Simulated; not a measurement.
**V_O in ThSiO4 (I4_1/amd), charge +2**

One charge state (+2) of a vacancy in ThSiO4 (I4_1/amd), run in a cell of 48 host atoms with 1 O taken out.

Program: an electronic-structure code. Level of theory: plane-wave PAW DFT, r2SCAN; relaxation and single points of a defect supercell at fixed charge in a uniform background. Results are calculated unless marked as measured.

## 1. Starting point

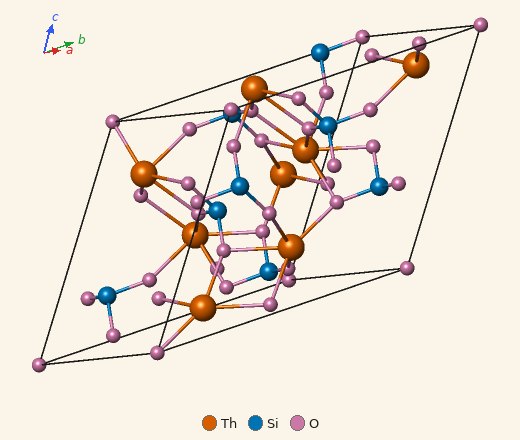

Start, viewed slightly off an axis; thorium orange, silicon blue, oxygen pink. Bonds to atoms that aren't drawn are left out. Some periodic images of atoms are drawn too.

The cell holds 47 atoms: 8 Th, 8 Si and 31 O. Its edges and angles: a = 9.549 Å, b = 9.549 Å, c = 10.113 Å, α = 58.0°, β = 58.0°, γ = 64.0°. It derives from ThSiO4 (space group I4_1/amd). Nearest the centre at fractional (0.494, 0.671, 0.506): Si11 at 1.64 Å, Th6 at 2.38 Å, Th4 at 2.47 Å, O30 at 2.52 Å, O33 at 2.75 Å, O46 at 2.75 Å, O42 at 2.86 Å, O20 at 3.07 Å. The cell carries charge +2.

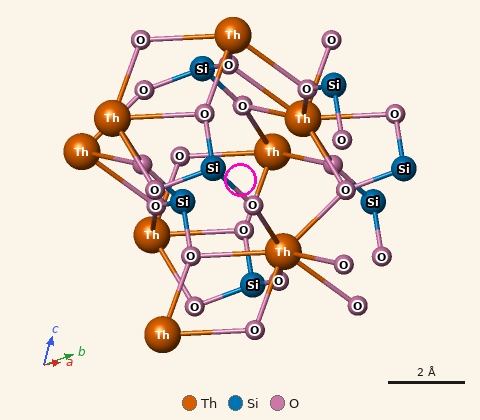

The atoms within 5 Å of the centre. A ring marks the centre wherever it is empty.

Known beforehand: the electronic dielectric constant, (3.70, 3.70, 3.93), and the static one, (14.53, 14.53, 12.47), computed on the host (DFPT, PBEsol, on the r2SCAN cell), and a cell off the functional's own equilibrium shifts the ionic part.

The cell's shortest repeat is 9.5 Å.

## 2. Geometry, r2SCAN

Each atom starts 0.08 Å or so off its site in a random direction: a symmetric start keeps its symmetry, and would miss off-centre moves and Jahn–Teller distortions. Forces are taken at the zone centre alone. The cell holds 2 electrons fewer than the neutral one, with a uniform background that keeps it neutral on the whole.

A first try with fixed occupations did not converge (60 cycles in all, 35 s). This run has a Fermi–Dirac width of 0.01 eV.

Input file qp2.relax_smeared/input.yaml:

```yaml
crystal:
  lattice:
    - [0.0, 7.1510808, 6.32788524]
    - [7.1510808, 0.0, 6.32788524]
    - [7.1510808, 7.1510808, 0.0]
  atoms:
    - { symbol: Th, position: [0.0, 0.0, 0.5] }
    - { symbol: Th, position: [0.25, 0.25, 0.75] }
    - { symbol: Th, position: [0.5, 0.5, 0.0] }
    - { symbol: Th, position: [0.75, 0.75, 0.25] }
    - { symbol: Th, position: [0.125, 0.625, 0.375] }
    - { symbol: Th, position: [0.375, 0.875, 0.625] }
    - { symbol: Th, position: [0.625, 0.125, 0.875] }
    - { symbol: Th, position: [0.875, 0.375, 0.125] }
    - { symbol: Si, position: [0.0, 0.0, 0.0] }
    - { symbol: Si, position: [0.25, 0.25, 0.25] }
    - { symbol: Si, position: [0.5, 0.5, 0.5] }
    - { symbol: Si, position: [0.75, 0.75, 0.75] }
    - { symbol: Si, position: [0.125, 0.625, 0.875] }
    - { symbol: Si, position: [0.375, 0.875, 0.125] }
    - { symbol: Si, position: [0.625, 0.125, 0.375] }
    - { symbol: Si, position: [0.875, 0.375, 0.625] }
    - { symbol: O, position: [0.24447616, 0.42069318, 0.25552384] }
    - { symbol: O, position: [0.49447616, 0.67069318, 0.50552384] }
    - { symbol: O, position: [0.74447616, 0.92069318, 0.75552384] }
    - { symbol: O, position: [0.99447616, 0.17069318, 0.00552384] }
    - { symbol: O, position: [0.11947616, 0.79569318, 0.70430682] }
    - { symbol: O, position: [0.36947616, 0.04569318, 0.95430682] }
    - { symbol: O, position: [0.61947616, 0.29569318, 0.20430682] }
    - { symbol: O, position: [0.86947616, 0.54569318, 0.45430682] }
    - { symbol: O, position: [0.04569318, 0.36947616, 0.63052384] }
    - { symbol: O, position: [0.29569318, 0.61947616, 0.88052384] }
    - { symbol: O, position: [0.54569318, 0.86947616, 0.13052384] }
    - { symbol: O, position: [0.79569318, 0.11947616, 0.38052384] }
    - { symbol: O, position: [0.17069318, 0.99447616, 0.82930682] }
    - { symbol: O, position: [0.42069318, 0.24447616, 0.07930682] }
    - { symbol: O, position: [0.67069318, 0.49447616, 0.32930682] }
    - { symbol: O, position: [0.92069318, 0.74447616, 0.57930682] }
    - { symbol: O, position: [0.07930682, 0.25552384, 0.24447616] }
    - { symbol: O, position: [0.32930682, 0.50552384, 0.49447616] }
    - { symbol: O, position: [0.57930682, 0.75552384, 0.74447616] }
    - { symbol: O, position: [0.82930682, 0.00552384, 0.99447616] }
    - { symbol: O, position: [0.20430682, 0.88052384, 0.29569318] }
    - { symbol: O, position: [0.45430682, 0.13052384, 0.54569318] }
    - { symbol: O, position: [0.70430682, 0.38052384, 0.79569318] }
    - { symbol: O, position: [0.95430682, 0.63052384, 0.04569318] }
    - { symbol: O, position: [0.13052384, 0.45430682, 0.86947616] }
    - { symbol: O, position: [0.38052384, 0.70430682, 0.11947616] }
    - { symbol: O, position: [0.63052384, 0.95430682, 0.36947616] }
    - { symbol: O, position: [0.88052384, 0.20430682, 0.61947616] }
    - { symbol: O, position: [0.00552384, 0.82930682, 0.17069318] }
    - { symbol: O, position: [0.25552384, 0.07930682, 0.42069318] }
    - { symbol: O, position: [0.50552384, 0.32930682, 0.67069318] }
    - { symbol: O, position: [0.75552384, 0.57930682, 0.92069318] }
  supercell: [1, 1, 1]
  defects: [{ vacancy: 17 }]
total_charge: 2
basis:
  ecutwfc: 500
  xc_grid: 2
hamiltonian:
  xc: r2scan
kpoints:
  mp_grid: { grid: [1, 1, 1] }
scf:
  occupations: { method: fermi_dirac, width: 0.01 }
  max_iter: 60
output:
  forces: true
  charged_corrections: { epsilon: [3.7, 3.7, 3.93], static_epsilon: [14.53, 14.53, 12.47] }
relax:
  f_tol: 0.03
  max_steps: 80
  random_displacement: { amplitude: 0.08, seed: 8127 }
checkpoint:
  write: "../qp2.relax_smeared.run"
  compress: false
  write_wavefunctions: true
  write_every: 100000
```

On the command line:

```
$ dft run input.yaml --threads 4 --pin off --max-ram 7536MiB --backend cpu --events-out ev --progress --plain --runs-dir out
```

Numbers of over 12 decimals in the logs are rounded to 6 here.

The program printed:

```text
[... repeated set-up lines and file paths are left out, and long positions are rounded to six places ...]
Engine: dft, aarch64-unknown-linux-gnu
Pseudopotentials: kind: paw
Pseudopotential: Th, paw, valence charge 12, recommended cutoff 500 eV (meta_gga), Th.paw
Pseudopotential: Si, paw, valence charge 4, recommended cutoff 500 eV (meta_gga), Si.paw
Pseudopotential: O, paw, valence charge 6, recommended cutoff 500 eV (meta_gga), O.paw
Functional definition: r2SCAN
  parameter k0 = 0.174
  parameter k1 = 0.065
  parameter a1 = 4.9479
  exchange = r2scan_x(k0 = k0, k1 = k1, a1 = a1)
  correlation = r2scan_c
Crystal: 47 atoms, lattice volume = 647.190 Å³
Basis set: ecut = 500 eV, 16423 PW (Γ), exchange–correlation on 144×144×150 points (8 copies of the dense FFT grid, shifted against one another)
Bands: 203, of which v1, the nominal top of the filled ones, is band 156 counted from 1 (155 counted from 0)
Symmetry: 1 space group operations
k-points: 1
Non-local potential: Th, projectors of the file, l = 0: 3, l = 1: 2, l = 2: 2, l = 3: 3
Non-local potential: Si, projectors of the file, l = 0: 2, l = 1: 2, l = 2: 2
Non-local potential: O, projectors of the file, l = 0: 2, l = 1: 2, l = 2: 1
PAW form: soft (Blöchl's): semilocal exchange-correlation on the pseudo side does not see the compensation charge
PAW frozen core: Th, regenerated for the run's functional (the file was generated under x = pbe(κ = 0.804, μ = 0.219515), c = pbe(β = 0.066725))
PAW frozen core: Si, regenerated for the run's functional (the file was generated under x = pbe(κ = 0.804, μ = 0.219515), c = pbe(β = 0.066725))
PAW frozen core: O, regenerated for the run's functional (the file was generated under x = pbe(κ = 0.804, μ = 0.219515), c = pbe(β = 0.066725))
PAW one-centre angular grid: Th, 974 points (default); XC on 160 Gauss nodes
PAW one-centre angular grid: Si, 302 points (default); XC on 160 Gauss nodes
PAW one-centre angular grid: O, 302 points (default); XC on 160 Gauss nodes
Initial density: superposition of atomic densities (neutral atoms scaled as one to the charged cell's electrons: chi_scale 0, normalization atom), corrected by the library's trained network
Initial wavefunctions: pseudopotential atomic-orbital guess
Functional: x = r2scan, c = r2scan; τ floored in thin density (d = 2e-4 eV/Å³)
SCF iter   1: F=—  HF=-128797.819186 eV  |F-HF|=—  |Δ(HF+E_count)|=         —  Δρ=2.83e-2  dr2=1.24e1  dr2_τ=3.84e0  ethr=1.77e-3  ⟨swp⟩=7.0  Hψ=782  notcnv=0  defer=33
preconditioner: auto → Resta (q_TF=auto, 2.416 Å⁻¹)  ε∞=4.1  [insulator: Δε(μ)=2.431 eV  Ē_g=14.248 eV  σ=0.010 eV  W_gap=1.00  n_scr=160 (ndim 8)  ℏωp=25.1 eV  f_vac=0.031  D(μ)=0.00/eV (n_scr^D=0)  ε∞_Penn≈4.1]
SCF iter   2: F=—  HF=-128796.065450 eV  |F-HF|=—  |Δ(HF+E_count)|=    1.75e0  Δρ=1.22e-2  dr2=2.49e0  dr2_τ=1.37e-1  ethr=1.77e-3  ⟨swp⟩=4.0  Hψ=336  notcnv=0  defer=43
SCF iter   3: F=—  HF=-128796.049132 eV  |F-HF|=—  |Δ(HF+E_count)|=   1.63e-2  Δρ=2.90e-2  dr2=1.23e1  dr2_τ=2.52e-1  ethr=7.98e-4  ⟨swp⟩=5.0  Hψ=288  notcnv=0  defer=43  recentre
SCF iter   4: F=—  HF=-128795.950857 eV  |F-HF|=—  |Δ(HF+E_count)|=   9.83e-2  Δρ=1.12e-2  dr2=1.80e0  dr2_τ=7.54e-2  ethr=7.98e-4  ⟨swp⟩=4.0  Hψ=290  notcnv=0  defer=41
SCF iter   5: F=—  HF=-128795.731269 eV  |F-HF|=—  |Δ(HF+E_count)|=   2.20e-1  Δρ=7.96e-3  dr2=8.86e-1  dr2_τ=1.53e-2  ethr=5.76e-4  ⟨swp⟩=3.0  Hψ=171  notcnv=0  defer=41
SCF iter   6: F=—  HF=-128795.705814 eV  |F-HF|=—  |Δ(HF+E_count)|=   2.55e-2  Δρ=2.18e-2  dr2=7.34e0  dr2_τ=1.28e-1  ethr=2.84e-4  ⟨swp⟩=3.0  Hψ=245  notcnv=0  defer=41  recentre
SCF iter   7: F=—  HF=-128795.632087 eV  |F-HF|=—  |Δ(HF+E_count)|=   7.37e-2  Δρ=2.30e-3  dr2=4.58e-2  dr2_τ=1.60e-3  ethr=2.84e-4  ⟨swp⟩=1.0  Hψ=162  notcnv=0  defer=41
SCF iter   8: F=—  HF=-128795.631636 eV  |F-HF|=—  |Δ(HF+E_count)|=   4.52e-4  Δρ=3.06e-3  dr2=1.66e-1  dr2_τ=2.67e-3  ethr=1.47e-5  ⟨swp⟩=4.0  Hψ=295  notcnv=0  defer=41
SCF iter   9: F=—  HF=-128795.636692 eV  |F-HF|=—  |Δ(HF+E_count)|=   5.06e-3  Δρ=8.30e-3  dr2=1.20e0  dr2_τ=1.75e-2  ethr=1.47e-5  ⟨swp⟩=3.0  Hψ=236  notcnv=0  defer=41  recentre
SCF iter  10: F=—  HF=-128795.631917 eV  |F-HF|=—  |Δ(HF+E_count)|=   4.78e-3  Δρ=3.46e-3  dr2=2.20e-1  dr2_τ=2.85e-3  ethr=1.47e-5  ⟨swp⟩=3.0  Hψ=171  notcnv=0  defer=41
SCF iter  11: F=—  HF=-128795.627768 eV  |F-HF|=—  |Δ(HF+E_count)|=   4.15e-3  Δρ=1.17e-3  dr2=2.24e-2  dr2_τ=3.67e-4  ethr=1.47e-5  ⟨swp⟩=3.0  Hψ=238  notcnv=0  defer=41
SCF iter  12: F=—  HF=-128795.627133 eV  |F-HF|=—  |Δ(HF+E_count)|=   6.34e-4  Δρ=3.00e-4  dr2=1.47e-3  dr2_τ=2.54e-5  ethr=7.18e-6  ⟨swp⟩=1.0  Hψ=162  notcnv=0  defer=41
SCF iter  13: F=—  HF=-128795.627122 eV  |F-HF|=—  |Δ(HF+E_count)|=   1.17e-5  Δρ=2.10e-4  dr2=6.36e-4  dr2_τ=1.25e-5  ethr=4.72e-7  ⟨swp⟩=1.0  Hψ=162  notcnv=0  defer=41
SCF iter  14: F=—  HF=-128795.627110 eV  |F-HF|=—  |Δ(HF+E_count)|=   1.14e-5  Δρ=1.35e-4  dr2=2.58e-4  dr2_τ=6.52e-6  ethr=2.04e-7  ⟨swp⟩=2.0  Hψ=167  notcnv=0  defer=41
SCF iter  15: F=—  HF=-128795.627105 eV  |F-HF|=—  |Δ(HF+E_count)|=   5.57e-6  Δρ=7.52e-5  dr2=9.23e-5  dr2_τ=6.66e-7  ethr=8.25e-8  ⟨swp⟩=1.0  Hψ=162  notcnv=0  defer=41
SCF iter  16: F=-128795.627100 eV  HF=-128795.627104 eV  |F-HF|=3.20e-6  |Δ(HF+E_count)|=   1.23e-6  Δρ=1.56e-5  dr2=3.84e-6  dr2_τ=3.72e-8  ethr=7.21e-9  ⟨swp⟩=2.0  Hψ=452  notcnv=0
SCF 1 converged in 16 iterations: F = -128795.627100 eV  dr2 = 3.84e-6
  greatest PAW one-centre occupation: 0.974 electrons in one spin orbital (limit 2), on the Th atom at site 4 (counted from 0), in its partial waves of l = 0
relax step   1: F+E_penalty+E_count = -128795.62710041 eV  Δ(F+E_penalty+E_count) = +0.000e0 eV  max|allowed force component| = 4.561e0 eV/Å  Δτ_max = 0.0000 Å  (16 SCF iters, dr2 threshold 2.25e-5 eV, accepted)
[... the SCF cycles and remarks between the steps are left out from here to the last step ...]
relax step   2: F+E_penalty+E_count = -128799.05012734 eV  Δ(F+E_penalty+E_count) = -3.423e0 eV  max|allowed force component| = 4.282e0 eV/Å  Δτ_max = 0.1950 Å  (7 SCF iters, dr2 threshold 1.00e-4 eV, accepted)
relax step   3: F+E_penalty+E_count = -128800.67793020 eV  Δ(F+E_penalty+E_count) = -1.628e0 eV  max|allowed force component| = 2.920e0 eV/Å  Δτ_max = 0.1947 Å  (6 SCF iters, dr2 threshold 1.00e-4 eV, accepted)
relax step   4: F+E_penalty+E_count = -128801.30953269 eV  Δ(F+E_penalty+E_count) = -6.316e-1 eV  max|allowed force component| = 1.117e0 eV/Å  Δτ_max = 0.2000 Å  (6 SCF iters, dr2 threshold 1.00e-4 eV, accepted)
relax step   5: F+E_penalty+E_count = -128801.54025926 eV  Δ(F+E_penalty+E_count) = -2.307e-1 eV  max|allowed force component| = 4.690e-1 eV/Å  Δτ_max = 0.1948 Å  (6 SCF iters, dr2 threshold 1.00e-4 eV, accepted)
relax step   6: F+E_penalty+E_count = -128801.61343749 eV  Δ(F+E_penalty+E_count) = -7.318e-2 eV  max|allowed force component| = 2.078e-1 eV/Å  Δτ_max = 0.0973 Å  (6 SCF iters, dr2 threshold 3.22e-5 eV, accepted)
relax step   7: F+E_penalty+E_count = -128801.62635136 eV  Δ(F+E_penalty+E_count) = -1.291e-2 eV  max|allowed force component| = 2.344e-1 eV/Å  Δτ_max = 0.0499 Å  (6 SCF iters, dr2 threshold 7.62e-6 eV, accepted)
relax step   8: F+E_penalty+E_count = -128801.63381388 eV  Δ(F+E_penalty+E_count) = -7.463e-3 eV  max|allowed force component| = 9.786e-2 eV/Å  Δτ_max = 0.0278 Å  (6 SCF iters, dr2 threshold 1.08e-5 eV, accepted)
relax step   9: F+E_penalty+E_count = -128801.63571527 eV  Δ(F+E_penalty+E_count) = -1.901e-3 eV  max|allowed force component| = 2.060e-2 eV/Å  Δτ_max = 0.0116 Å  (6 SCF iters, dr2 threshold 1.67e-6 eV, accepted)
iter 1 solved again at ethr=4.38e-11 eV; its pass at ethr=3.10e-3 eV (dr2=1.37e-7 eV) is discarded
SCF iter   1: F=—  HF=-128801.635715 eV  |F-HF|=—  |Δ(HF+E_count)|=         —  Δρ=5.37e-6  dr2=1.36e-7  dr2_τ=1.22e-8  ethr=4.38e-11  ⟨swp⟩=1.0  Hψ=566  notcnv=0  defer=42
SCF iter   2: F=-128801.635715 eV  HF=-128801.635715 eV  |F-HF|=1.94e-8  |Δ(HF+E_count)|=   2.17e-8  Δρ=2.65e-6  dr2=4.27e-8  dr2_τ=2.55e-9  ethr=3.21e-11  ⟨swp⟩=2.0  Hψ=617  notcnv=0
SCF 10 converged in 2 iterations: F = -128801.635715 eV  dr2 = 4.27e-8
relax step  10: F+E_penalty+E_count = -128801.63571530 eV  Δ(F+E_penalty+E_count) = -3.225e-8 eV  max|allowed force component| = 2.061e-2 eV/Å  Δτ_max = 0.0000 Å  (2 SCF iters, accepted)
NSCF: frozen V_eff on 1 k-points
the band table was solved once a step of the walk had ended and its energy, with any forces and stress, was formed, with the checks that follow a solve (989 applications of the Hamiltonian). They found nothing against the state; [...]
iter 1 solved again at ethr=1.37e-11 eV; its pass at ethr=3.10e-3 eV (dr2=4.27e-8 eV) is discarded
SCF iter   1: F=—  HF=-128801.635715 eV  |F-HF|=—  |Δ(HF+E_count)|=         —  Δρ=2.65e-6  dr2=4.27e-8  dr2_τ=2.55e-9  ethr=1.37e-11  ⟨swp⟩=1.0  Hψ=566  notcnv=0
SCF iter   2: F=-128801.635715 eV  HF=-128801.635715 eV  |F-HF|=1.11e-8  |Δ(HF+E_count)|=   1.28e-8  Δρ=1.53e-6  dr2=1.88e-8  dr2_τ=5.40e-10  ethr=1.37e-11  ⟨swp⟩=3.0  Hψ=436  notcnv=0
SCF 11 converged in 2 iterations: F = -128801.635715 eV  dr2 = 1.88e-8
NSCF: frozen V_eff on 1 k-points
the band table was solved once a step of the walk had ended and its energy, with any forces and stress, was formed, with the checks that follow a solve (687 applications of the Hamiltonian). They found nothing against the state; [...]
SCF converged after 2 iterations
Free energy (F): -128801.635715 eV
Harris-Foulkes:  -128801.635715 eV  (|F-HF|=1.11e-8)
Internal energy: -128801.635715 eV  (E = F + TS)
E sigma→0 (E₀):  -128801.635715 eV
Fermi energy:    9.277523 eV
--- Per-component energies (eV) ---
  E_band       = -661.781553
  E_kinetic    = 7684.464629
  E_local      = -15810.822575  (includes V_loc(G=0)·N_el)
  E_nonlocal   = 2885.015414
  E_hartree    = 5527.553396
  E_xc         = -5694.669788
  E_vxc        = -5276.793287  (∫ρ·V_xc dr)
  E_paw        = -105718.015481  (= ΣΔE_a)
  E_vpaw       = -1511.766364  (= ΣTr[D̂ρ^β])
  E_aug_tail   = 0.033439  (compensation charges beyond the density's cutoff)
  E_vtau       = 312.978576  (kinetic-family band-sum trace: ∫τ·v_τ [+ j·A + Jᵃ·Aᵃ] dr)
  E_ewald      = -17674.775512
  E_core_change = -0.419238  (= ΣΔE_core)
  E_smearing   = -0.000000  (= −TS)
  E_closure    = 0.000000  (closes the sum)
  E_deformation_potential = 34.457032  (in the stress; not in F)
  Σ components = -128801.635715   (vs F -128801.635715, Δ=0.00e0)
--- Forces (eV/Å), atoms counted from 1 ---
  atom   1  Th    -0.00011503     0.00429001     0.00073484
  atom   2  Th     0.01347771     0.00067231    -0.02060324
  [... 1 atom left out ...]
  atom   4  Th    -0.00789247    -0.00082645     0.00888732
  [... 1 atom left out ...]
  atom   6  Th     0.00619996     0.00053388    -0.00944141
  [... 4 atoms left out ...]
  atom  11  Si     0.00374807    -0.00170564     0.00178445
  [... 8 atoms left out ...]
  atom  20  O     -0.00356778     0.00528513     0.00114365
  [... 4 atoms left out ...]
  atom  25  O     -0.00347007    -0.00479927     0.00148066
  atom  26  O      0.00318129    -0.00085548    -0.00175597
  [... 3 atoms left out ...]
  atom  30  O     -0.01033133    -0.00031099     0.00044124
  [... 2 atoms left out ...]
  atom  33  O     -0.00475972     0.00774172     0.00074078
  [... 8 atoms left out ...]
  atom  42  O     -0.00110591     0.00067299     0.00251795
  [... 3 atoms left out ...]
  atom  46  O     -0.00444021    -0.00659377     0.00132061
  [... 1 atom left out ...]
  max |Σ_I F_I| component: 4.77e-4 eV/Å
--- Charged-cell corrections in eV (Makov–Payne, q = +2.000 e, ε = [14.530, 14.530, 12.470]) ---
  F (periodic)     = -128801.635715  (uncorrected; the corrections below are reported, never added to it)
  E_corr1          = +0.696415  (monopole, q²α_M/2ε̄L, of the cell on which ε is isotropic)
  F Makov-Payne    = -128800.939301  (F + E_corr1; no measured alignment; for a localised charge, not one spread in a band: unchecked)
  no potential alignment in this run, which stands beside a crystal: run the host's input off dft write-host-input, and read the two finished runs by dft place-levels (neither reads a slab, a wire or a sheet, whose cell leaves a vacuum)
--- Band table (eV) ---
  k-point 0: bands = ["-30.4784", "-30.4679", "-30.3635", "-30.2623", [... 195 left out ...] "13.8789", "13.8793", "13.9183", "13.9252"]
--- Relaxed structure (10 steps of the walk, 10 accepted, 0 SCFs on fresh bases) ---
  F+E_penalty+E_count = -128801.63571530 eV   max|allowed force component| = 2.061e-2 eV/Å
  atoms:
    - { symbol: Th, position: [-0.002436, 0.001665, 0.502159] }
    - { symbol: Th, position: [0.240460, 0.245232, 0.759203] }
    [... 1 atom left out ...]
    - { symbol: Th, position: [0.764959, 0.751011, 0.234710] }
    [... 1 atom left out ...]
    - { symbol: Th, position: [0.370572, 0.887054, 0.629034] }
    [... 4 atoms left out ...]
    - { symbol: Si, position: [0.521116, 0.427189, 0.478573] }
    [... 8 atoms left out ...]
    - { symbol: O, position: [0.134523, 0.792201, 0.691961] }
    [... 4 atoms left out ...]
    - { symbol: O, position: [0.307674, 0.619055, 0.865065] }
    - { symbol: O, position: [0.540919, 0.864906, 0.144618] }
    [... 3 atoms left out ...]
    - { symbol: O, position: [0.675823, 0.501417, 0.323866] }
    [... 2 atoms left out ...]
    - { symbol: O, position: [0.336987, 0.491713, 0.484333] }
    [... 8 atoms left out ...]
    - { symbol: O, position: [0.627835, 0.948436, 0.371777] }
    [... 3 atoms left out ...]
    - { symbol: O, position: [0.515306, 0.313334, 0.662711] }
    [... 1 atom left out ...]
```

Wall time 72 s (4 threads of Arm Neoverse V1, shared host); peak memory 1 GiB.

[end of part 1 of 2]

[Logs are printed without paths, hosts, clocks, repeated set-up lines and the standing remarks that a program may print on its own settings, such as how far it seeks lower states.]

[Hosts, paths, dates, database ids (printed as entryN), source tags and the programs' standing remarks are cut or masked in the printed files.]

[A defect's name tells the site on which it was built; relaxed atoms can leave that site.]

[For some hosts the program warned that the k-mesh of the response run may be too coarse for force constants and the static dielectric constant; such warnings are not shown here.]
